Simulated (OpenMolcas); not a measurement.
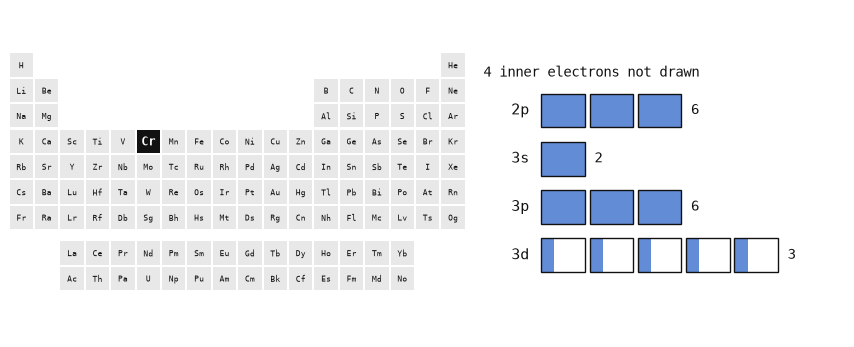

*Left, the place of chromium in the periodic table; right, the outer shells of the leading configuration of the lowest level: a box for each of the 2l + 1 orbitals, shaded by the share of the shell that is filled, with the electron count at the right.*

# Multiconfigurational calculation, with input and output: Cr³⁺

System: Cr³⁺, among 6 point charges of −2.2 e at 1.58 Å, octahedron (Oh), whose field is part of the energies.
Method: state-averaged SS-CASPT2, IPEA shift 0.25, imaginary shift 0.1 hartree, closed shells 3s 3p correlated, active space 3 electrons in the shell 3d, basis ANO-RCC-VDZP, DKH2 scalar Hamiltonian, spin-orbit coupling by RASSI with atomic mean-field integrals (OpenMolcas).

**Input**
```
&GATEWAY
Coord
1

Cr 0.0 0.0 0.0
Basis=ANO-RCC-VDZP
Group=XYZ
NoMove
AngMom=0.0 0.0 0.0
AMFI
XField
3 Angstrom 0
1.580000 0.000000 0.000000 -2.200000
0.000000 1.580000 0.000000 -2.200000
0.000000 0.000000 1.580000 -2.200000
&SEWARD
&RASSCF
FileOrb=start.orb
Symmetry=1
Spin=4
nActEl=3 0 0
Inactive=3 6
Ras2=5 0
CIRoot=10 10 1
SDav=10
CIMx=300
Iter=120 100
PrWF=0.3
OrbListing=Nothing
MaxOrb=0
>>> COPY $Project.JobIph JOB001
&RASSCF
FileOrb=start.orb
Symmetry=1
Spin=2
nActEl=3 0 0
Inactive=3 6
Ras2=5 0
CIRoot=40 40 1
SDav=40
CIMx=300
Iter=120 100
PrWF=0.3
OrbListing=Nothing
MaxOrb=0
>>> COPY $Project.JobIph JOB002
&RASSI
NrOfJobIphs=2 10 40
1 2 3 4 5 6 7 8 9 10
1 2 3 4 5 6 7 8 9 10 11 12 13 14 15 16 17 18 19 20 21 22 23 24 25 26 27
28 29 30 31 32 33 34 35 36 37 38 39 40
IphNames
JOB001
JOB002
EJob
SpinOrbit
DIPRint=1.0
SOCoupling=1000.0
Subsets=2
Property=9
'ANGMOM' 1 'ANGMOM' 2 'ANGMOM' 3 'MLTPL  1' 1 'MLTPL  1' 2 'MLTPL  1' 3
'AMFI' 1 'AMFI' 2 'AMFI' 3
SOProperty=3
'ANGMOM' 1 'ANGMOM' 2 'ANGMOM' 3
>>> COPY JOB001 $Project.JobIph
&CASPT2
Multistate=10 1 2 3 4 5 6 7 8 9 10
NoMult
Frozen=2 3
IPEA=0.25
Imaginary=0.1
MaxIter=60
WThr=0.0 0.3 0.05
PrWF=0.5
NoMix
>>> COPY JOB002 $Project.JobIph
&CASPT2
Multistate=40 1 2 3 4 5 6 7 8 9 10 11 12 13 14 15 16 17 18 19 20 21 22
23 24 25 26 27 28 29 30 31 32 33 34 35 36 37 38 39 40
NoMult
Frozen=2 3
IPEA=0.25
Imaginary=0.1
MaxIter=60
WThr=0.0 0.3 0.05
PrWF=0.5
NoMix
```

The file start.orb holds starting orbitals from an earlier step. A driver script formed the levels outside the program, from RASSI's spin-orbit matrix and the CASPT2 energies (for multi-state variants, the effective Hamiltonian), averaged over the components of each term or state. The log and the time are those of the CASPT2 step.

Run as:
```bash
OMP_NUM_THREADS=1 MOLCAS_MEM=1689 MOLCAS_PROJECT=a pymolcas a.inp > a.log  # once for each step of the input, in one work folder
```

**Output (extracts)**
```
--- CASPT2 ---
Orbital specifications:
      -----------------------

      Symmetry species                           1   2
                                                ag  au
      Frozen orbitals                            2   3
      Inactive orbitals                          1   3
      Active orbitals                            5   0
      Secondary orbitals                         7  13
      Deleted orbitals                           0   0
      Number of basis functions                 15  19
Type of calculation                        SS-CASPT2
      Fock operator                              state-specific
      IPEA shift                                 0.25
      Real shift                                 0.00
      Imaginary shift                            0.10
      The input orbitals will be transformed to quasi-canonical
Reference energy:       -1061.1458433633
      E2 (Non-variational):      -0.2727010382
      Shift correction:          -0.0001386600
      E2 (Variational):          -0.2728396983
      Total energy:           -1061.4186830615
      Residual norm:              0.0000002748
      Reference weight:           0.95170
      Contributions to the CASPT2 correlation energy
      Active & Virtual Only:         -0.0243629229
      One Inactive Excited:          -0.1152084877
      Two Inactive Excited:          -0.1331296277
Reference energy:       -1061.0761892981
      E2 (Non-variational):      -0.2636513060
      Shift correction:          -0.0001108107
      E2 (Variational):          -0.2637621167
      Total energy:           -1061.3399514148
      Residual norm:              0.0000000844
      Reference weight:           0.95594
      Contributions to the CASPT2 correlation energy
      Active & Virtual Only:         -0.0190755325
      One Inactive Excited:          -0.1132486901
      Two Inactive Excited:          -0.1313270833
::    CASPT2 Root  1     Total energy:  -1061.41868306
::    CASPT2 Root  2     Total energy:  -1061.33995141
::    CASPT2 Root  3     Total energy:  -1061.34213590
::    CASPT2 Root  4     Total energy:  -1061.34213791
::    CASPT2 Root  5     Total energy:  -1061.30257270
::    CASPT2 Root  6     Total energy:  -1061.30171092
::    CASPT2 Root  7     Total energy:  -1061.30172035
::    CASPT2 Root  8     Total energy:  -1061.24012026
::    CASPT2 Root  9     Total energy:  -1061.24012033
::    CASPT2 Root 10     Total energy:  -1061.24010917
--- CASPT2 ---
Orbital specifications:
      -----------------------

      Symmetry species                           1   2
                                                ag  au
      Frozen orbitals                            2   3
      Inactive orbitals                          1   3
      Active orbitals                            5   0
      Secondary orbitals                         7  13
      Deleted orbitals                           0   0
      Number of basis functions                 15  19
Type of calculation                        SS-CASPT2
      Fock operator                              state-specific
      IPEA shift                                 0.25
      Real shift                                 0.00
      Imaginary shift                            0.10
      The input orbitals will be transformed to quasi-canonical
Reference energy:       -1061.0596091601
      E2 (Non-variational):      -0.2855515363
      Shift correction:          -0.0002556097
      E2 (Variational):          -0.2858071460
      Total energy:           -1061.3454163061
      Residual norm:              0.0000001980
      Reference weight:           0.94598
      Contributions to the CASPT2 correlation energy
      Active & Virtual Only:         -0.0308158661
      One Inactive Excited:          -0.1190135219
      Two Inactive Excited:          -0.1357221484
Reference energy:       -1061.0596091600
      E2 (Non-variational):      -0.2852345404
      Shift correction:          -0.0002560342
      E2 (Variational):          -0.2854905746
      Total energy:           -1061.3450997346
      Residual norm:              0.0000002098
      Reference weight:           0.94608
      Contributions to the CASPT2 correlation energy
      Active & Virtual Only:         -0.0308117910
      One Inactive Excited:          -0.1187005659
      Two Inactive Excited:          -0.1357221835
::    CASPT2 Root  1     Total energy:  -1061.34541631
::    CASPT2 Root  2     Total energy:  -1061.34509973
::    CASPT2 Root  3     Total energy:  -1061.33996949
::    CASPT2 Root  4     Total energy:  -1061.33989503
::    CASPT2 Root  5     Total energy:  -1061.33993763
::    CASPT2 Root  6     Total energy:  -1061.31193808
::    CASPT2 Root  7     Total energy:  -1061.31192024
::    CASPT2 Root  8     Total energy:  -1061.31194191
::    CASPT2 Root  9     Total energy:  -1061.28396907
::    CASPT2 Root 10     Total energy:  -1061.26061812
::    CASPT2 Root 11     Total energy:  -1061.26017630
::    CASPT2 Root 12     Total energy:  -1061.26040019
::    CASPT2 Root 13     Total energy:  -1061.25938197
::    CASPT2 Root 14     Total energy:  -1061.25895178
::    CASPT2 Root 15     Total energy:  -1061.25849904
::    CASPT2 Root 16     Total energy:  -1061.25792203
::    CASPT2 Root 17     Total energy:  -1061.25761398
::    CASPT2 Root 18     Total energy:  -1061.22747141
::    CASPT2 Root 19     Total energy:  -1061.22749225
::    CASPT2 Root 20     Total energy:  -1061.22748571
::    CASPT2 Root 21     Total energy:  -1061.20088978
::    CASPT2 Root 22     Total energy:  -1061.20127096
::    CASPT2 Root 23     Total energy:  -1061.20127387
::    CASPT2 Root 24     Total energy:  -1061.17485605
::    CASPT2 Root 25     Total energy:  -1061.17518886
::    CASPT2 Root 26     Total energy:  -1061.17397566
::    CASPT2 Root 27     Total energy:  -1061.19453869
::    CASPT2 Root 28     Total energy:  -1061.16404034
::    CASPT2 Root 29     Total energy:  -1061.16397379
::    CASPT2 Root 30     Total energy:  -1061.16306699
```

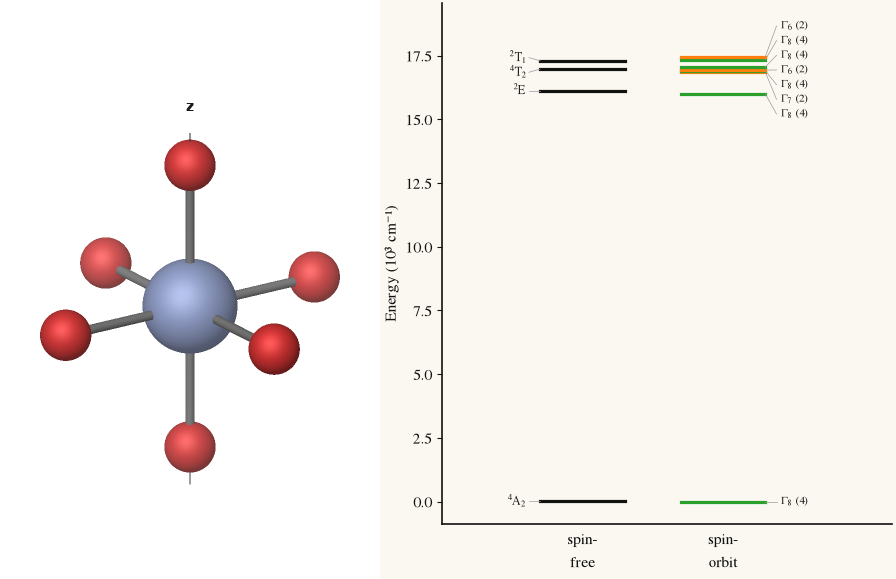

*Cr³⁺ (3d³) among 6 point charges of −2.2 e at 1.58 Å, arranged as: octahedron (Oh), with its levels. Labels give the representation in O, Td, D4 or D3 as the site allows (double group for half-integer spin) where it could be assigned and, in brackets, the degeneracy; spin-free states, where drawn, share the zero of the spin-orbit levels.*

The ground level is Γ₈, 4-fold degenerate, 100 % from states of spin multiplicity 4. The next level lies at 16,000 cm⁻¹ (Γ₈). The lowest spin-free state is ⁴A₂, from the free-ion F term; of the same spin there follows at 17,000 cm⁻¹ (⁴T₂) above it.

**Results in brief**

- outcome: converged; degenerate states are split by up to 480 cm⁻¹
- energy of the lowest spin-free term: −1061.41868 hartree
- energy of the lowest spin-orbit level: −1061.41875 hartree
- CASPT2 correlation energy: −0.2728 hartree
- largest spread among components of a term: 479.9 cm⁻¹
- lowest reference weight: 0.944
- hardware: 1 thread of Arm Neoverse V2, 24 GiB of memory available, shared host
- wall time: 3.1 s

**Notes**

The components of ⁴T2, which symmetry makes degenerate, are split by 480 cm⁻¹ in CASPT2, and those of 9 more by over 50 cm⁻¹. This is an artefact; the levels of such states rest on averages and are uncertain by about as much. To bear in mind: point charges lack covalency, field too small at true ligand charges.
